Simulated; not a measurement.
# Geometry relaxation of SiN$_{2}$H$_{6}$

- system: SiN$_{2}$H$_{6}$
- method: RKS PBE0-D4/def2-TZVP

Figures and captions count atoms from 1; the log counts them from 0 in places.

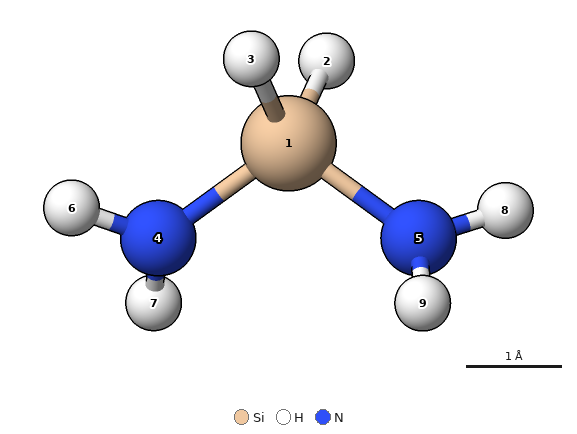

**Figure 1.** The starting structure (ball-and-stick view, seen at a tilt; atoms are numbered from 1 in the order of the input). Bond lengths as drawn: H–N 1.01 Å, H–Si 1.49 Å and N–Si 1.71 Å.

The input:
```yaml
crystal:
  periodic: [false, false, false]
  atoms:
    - {symbol: Si, position_ang: [-0.734497, 0.342966, -1.219619]}
    - {symbol: H, position_ang: [-1.550390, -0.781615, -1.764240]}
    - {symbol: H, position_ang: [0.702973, -0.045758, -1.313331]}
    - {symbol: N, position_ang: [-0.798943, 1.833370, -2.057170]}
    - {symbol: N, position_ang: [-1.373850, 0.570737, 0.350854]}
    - {symbol: H, position_ang: [-0.118965, 2.050095, -2.766068]}
    - {symbol: H, position_ang: [-1.667067, 2.321610, -2.202605]}
    - {symbol: H, position_ang: [-1.853156, -0.173228, 0.828355]}
    - {symbol: H, position_ang: [-1.002121, 1.256882, 0.986316]}
basis:
  gaussian: {orbitals: def2-TZVP}
hamiltonian: {xc: pbe0, dispersion: d4}
relax: {f_tol: 0.005, max_steps: 200}
```

Run as:
```bash
dft run in.yaml --threads 8 --pin off --events-out ev --progress --plain --max-ram 19148MiB
```

The program's output:
```
Functional definition: PBE0
  name "PBE0"
  cite "Adamo & Barone, J. Chem. Phys. 110, 6158 (1999) doi:10.1063/1.478522"
  cite "Perdew, Burke & Ernzerhof, Phys. Rev. Lett. 77, 3865 (1996) doi:10.1103/PhysRevLett.77.3865"
  parent pbe
  parameter a = 0.25
  parameter kappa = 0.804
  parameter beta = 0.06672455060314922
  exchange = (1 - a)*pbe_x(kappa = kappa, mu = beta*pi^2/3) + a*exact_x
  correlation = pbe_c(beta = beta)
842 factors; their error is unknown
mean field evaluation 1: about -10940.6167 eV, gradient 7.8e1 eV
mean field evaluation 2: about -10927.2658 eV, gradient 1.1e2 eV
mean field evaluation 4: about -10951.6224 eV, gradient 1.5e0 eV
mean field evaluation 8: about -10951.6671 eV, gradient 2.6e-1 eV
mean field evaluation 16: about -10951.6672 eV, gradient 3.5e-5 eV
mean field -10951.66717979 eV, -402.4663455507 hartree, gradient 3.5e-5 eV, S^2 0.000000; 0 other end points of the search recorded, 0 dependent functions left out
the calculation of the forces begins
reference -10951.66720839 eV, -402.4663466018 hartree; 17, 17 occupied and 118, 118 virtual orbitals, 842 factors
relax step   1: F+E_penalty+E_count = -10951.78188769 eV  Δ(F+E_penalty+E_count) = +0.000e0 eV  max|allowed force component| = 5.479e-2 eV/Å  Δτ_max = 0.0000 Å  (25 SCF iters, accepted)
these checks for a lower state are left out or cut short: starts, cluster_reference, orbital_swaps, neighbouring_geometries, increment
842 factors; their error is unknown
mean field -10951.66731456 eV, -402.4663505032 hartree, gradient 1.2e-5 eV, S^2 0.000000; 0 other end points of the search recorded, 0 dependent functions left out
the calculation of the forces begins
reference -10951.66734316 eV, -402.4663515543 hartree; 17, 17 occupied and 118, 118 virtual orbitals, 842 factors
relax step   2: F+E_penalty+E_count = -10951.78202177 eV  Δ(F+E_penalty+E_count) = -1.341e-4 eV  max|allowed force component| = 1.672e-2 eV/Å  Δτ_max = 0.0031 Å  (30 SCF iters, accepted)
these checks for a lower state are left out or cut short: starts, cluster_reference, orbital_swaps, neighbouring_geometries, increment
842 factors; their error is unknown
mean field -10951.66740972 eV, -402.4663540005 hartree, gradient 1.2e-5 eV, S^2 0.000000; 0 other end points of the search recorded, 0 dependent functions left out
the calculation of the forces begins
reference -10951.66743832 eV, -402.4663550514 hartree; 17, 17 occupied and 118, 118 virtual orbitals, 842 factors
relax step   3: F+E_penalty+E_count = -10951.78212344 eV  Δ(F+E_penalty+E_count) = -1.017e-4 eV  max|allowed force component| = 2.154e-2 eV/Å  Δτ_max = 0.0055 Å  (30 SCF iters, accepted)
these checks for a lower state are left out or cut short: starts, cluster_reference, orbital_swaps, neighbouring_geometries, increment
842 factors; their error is unknown
mean field evaluation 32: about -10951.6285 eV, gradient 2.5e-4 eV
mean field -10951.66744588 eV, -402.4663553293 hartree, gradient 1.2e-5 eV, S^2 0.000000; 0 other end points of the search recorded, 0 dependent functions left out
the calculation of the forces begins
reference -10951.66747448 eV, -402.4663563803 hartree; 17, 17 occupied and 118, 118 virtual orbitals, 842 factors
relax step   4: F+E_penalty+E_count = -10951.78215720 eV  Δ(F+E_penalty+E_count) = -3.377e-5 eV  max|allowed force component| = 1.842e-2 eV/Å  Δτ_max = 0.0034 Å  (30 SCF iters, accepted)
these checks for a lower state are left out or cut short: starts, cluster_reference, orbital_swaps, neighbouring_geometries, increment
842 factors; their error is unknown
mean field -10951.66745205 eV, -402.4663555559 hartree, gradient 1.2e-5 eV, S^2 0.000000; 0 other end points of the search recorded, 0 dependent functions left out
the calculation of the forces begins
reference -10951.66748064 eV, -402.4663566068 hartree; 17, 17 occupied and 118, 118 virtual orbitals, 842 factors
relax step   5: F+E_penalty+E_count = -10951.78217185 eV  Δ(F+E_penalty+E_count) = -1.465e-5 eV  max|allowed force component| = 2.292e-3 eV/Å  Δτ_max = 0.0038 Å  (30 SCF iters, accepted)
```

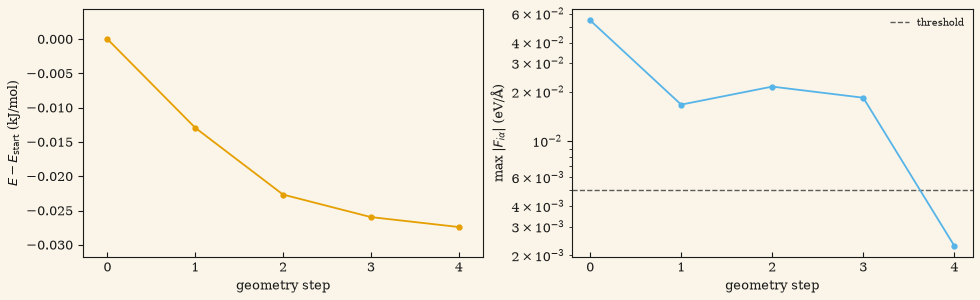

**Figure 2.** Progress of the relaxation, step by step (the first geometry is step 0 here and step 1 in the log). The energy falls by 0.03 kJ/mol in 4 geometry steps. The largest force component goes from 0.055 to 0.0023 eV/Å. The atom that moves furthest after the best rigid fit is N5 (0.014 Å). Largest moves by element: N 0.014 Å, H 0.011 Å, Si 0.004 Å. (Atoms are counted from 1 in the order of the input.)

```
842 factors; their error is unknown
mean field -10951.66745205 eV, -402.4663555559 hartree, gradient 4.9e-5 eV, S^2 0.000000; 1 other end points of the search recorded, 0 dependent functions left out
the calculation of the forces begins
reference -10951.66748064 eV, -402.4663566068 hartree; 17, 17 occupied and 118, 118 virtual orbitals, 842 factors
Total energy: -10951.78220045 eV, -402.4705724820 hartree
Atom 0 at    -0.737198     0.344832    -1.217562 Å, force     0.001479    -0.002292    -0.001053 eV/Å
Atom 1 at    -1.550717    -0.780418    -1.765225 Å, force     0.000797     0.000787     0.000144 eV/Å
Atom 2 at     0.700828    -0.044714    -1.308506 Å, force    -0.001239    -0.000363     0.000238 eV/Å
Atom 3 at    -0.798075     1.833979    -2.057762 Å, force    -0.000069     0.000271     0.000735 eV/Å
Atom 4 at    -1.385931     0.577281     0.348407 Å, force    -0.000482     0.000519    -0.001129 eV/Å
Atom 5 at    -0.118179     2.048172    -2.767519 Å, force     0.000002     0.000650    -0.000285 eV/Å
Atom 6 at    -1.666132     2.322046    -2.204373 Å, force    -0.000659     0.000360    -0.000798 eV/Å
Atom 7 at    -1.843182    -0.178731     0.829281 Å, force    -0.000128     0.000147     0.001058 eV/Å
Atom 8 at    -0.997428     1.252611     0.985752 Å, force     0.000299    -0.000081     0.001090 eV/Å
Dipole moment:    -0.055451     0.133963     0.056476 e Å
```

Trajectory as extended XYZ (Å, eV, eV/Å), 5 frames, from step=1 to step=5:
```
9
Properties=species:S:1:pos:R:3:forces:R:3 step=1 energy=-10951.78189
Si   -0.7345    0.3430   -1.2196   -0.0112   0.0043   0.0548
H    -1.5504   -0.7816   -1.7642    0.0001  -0.0024  -0.0045
H     0.7030   -0.0458   -1.3133    0.0047   0.0003  -0.0107
N    -0.7989    1.8334   -2.0572    0.0064   0.0010  -0.0069
N    -1.3739    0.5707    0.3509   -0.0150   0.0082  -0.0205
H    -0.1190    2.0501   -2.7661    0.0008   0.0020  -0.0024
H    -1.6671    2.3216   -2.2026   -0.0019  -0.0021   0.0011
H    -1.8532   -0.1732    0.8284    0.0080  -0.0021  -0.0039
H    -1.0021    1.2569    0.9863    0.0082  -0.0091  -0.0070
9
Properties=species:S:1:pos:R:3:forces:R:3 step=2 energy=-10951.78202
Si   -0.7350    0.3439   -1.2181   -0.0034  -0.0028   0.0167
H    -1.5499   -0.7810   -1.7639   -0.0011  -0.0010  -0.0007
H     0.7026   -0.0447   -1.3140    0.0027   0.0003  -0.0007
N    -0.7988    1.8334   -2.0576    0.0026   0.0028  -0.0026
N    -1.3765    0.5721    0.3509   -0.0114   0.0092  -0.0114
H    -0.1184    2.0494   -2.7664   -0.0003   0.0002   0.0001
H    -1.6670    2.3211   -2.2042   -0.0012  -0.0007   0.0009
H    -1.8525   -0.1739    0.8283    0.0040  -0.0068  -0.0015
H    -1.0004    1.2546    0.9876    0.0081  -0.0012  -0.0007
9
Properties=species:S:1:pos:R:3:forces:R:3 step=3 energy=-10951.78212
Si   -0.7364    0.3449   -1.2170    0.0082  -0.0041  -0.0215
H    -1.5507   -0.7804   -1.7635    0.0012   0.0009   0.0004
H     0.7018   -0.0431   -1.3118   -0.0017  -0.0017   0.0035
N    -0.7988    1.8336   -2.0582   -0.0009   0.0007   0.0011
N    -1.3811    0.5748    0.3498   -0.0101   0.0082   0.0134
H    -0.1176    2.0490   -2.7664   -0.0011  -0.0007   0.0007
H    -1.6671    2.3208   -2.2066    0.0001   0.0001   0.0005
H    -1.8495   -0.1758    0.8279    0.0005  -0.0063   0.0004
H    -0.9968    1.2513    0.9882    0.0037   0.0029   0.0015
9
Properties=species:S:1:pos:R:3:forces:R:3 step=4 energy=-10951.78216
Si   -0.7370    0.3453   -1.2170    0.0065  -0.0034  -0.0184
H    -1.5505   -0.7801   -1.7641   -0.0008   0.0008   0.0006
H     0.7010   -0.0437   -1.3097   -0.0005   0.0005   0.0023
N    -0.7988    1.8339   -2.0585    0.0001  -0.0011   0.0028
N    -1.3838    0.5764    0.3493   -0.0064   0.0040   0.0128
H    -0.1175    2.0488   -2.7668   -0.0006  -0.0002   0.0001
H    -1.6669    2.3212   -2.2070    0.0001  -0.0002   0.0005
H    -1.8465   -0.1774    0.8283    0.0008  -0.0018  -0.0004
H    -0.9958    1.2506    0.9880    0.0008   0.0014  -0.0004
9
Properties=species:S:1:pos:R:3:forces:R:3 step=5 energy=-10951.78217
Si   -0.7372    0.3448   -1.2176    0.0015  -0.0023  -0.0011
H    -1.5507   -0.7804   -1.7652    0.0008   0.0008   0.0001
H     0.7008   -0.0447   -1.3085   -0.0012  -0.0004   0.0002
N    -0.7981    1.8340   -2.0578   -0.0001   0.0003   0.0007
N    -1.3859    0.5773    0.3484   -0.0005   0.0005  -0.0011
H    -0.1182    2.0482   -2.7675    0.0000   0.0006  -0.0003
H    -1.6661    2.3220   -2.2044   -0.0007   0.0004  -0.0008
H    -1.8432   -0.1787    0.8293   -0.0001   0.0001   0.0011
H    -0.9974    1.2526    0.9858    0.0003  -0.0001   0.0011
```

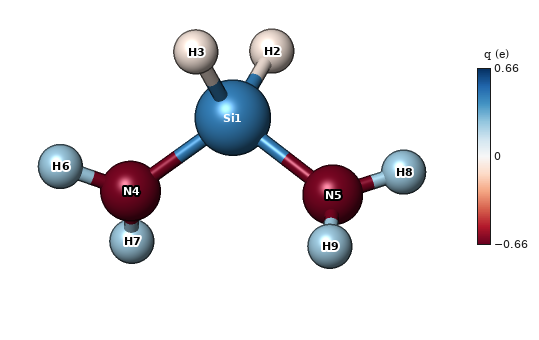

**Figure 3.** Mulliken charges, as the colour of each atom (ball-and-stick view, seen at a tilt; atoms are numbered from 1 in the order of the input; Mulliken charges depend strongly on the basis). By element: Si +0.45, H −0.07 to +0.24 and N −0.63 e.

Summary:

| quantity | value |
| --- | --- |
| outcome | converged |
| total energy | −10951.7822 eV |
| mean-field energy | −10951.6675 eV |
| dispersion energy | −0.1147 eV |
| SCF solution under orbital rotations | stable |
| largest force (length of the vector) at the end | 0.003 eV/Å |
| dipole moment | 0.75 D |
| hardware | 8 threads of AMD EPYC, 31 GiB of memory available, shared host |
| wall time | 1.8 s (CPU time 11 s) |
| peak memory | 0.61 GiB |
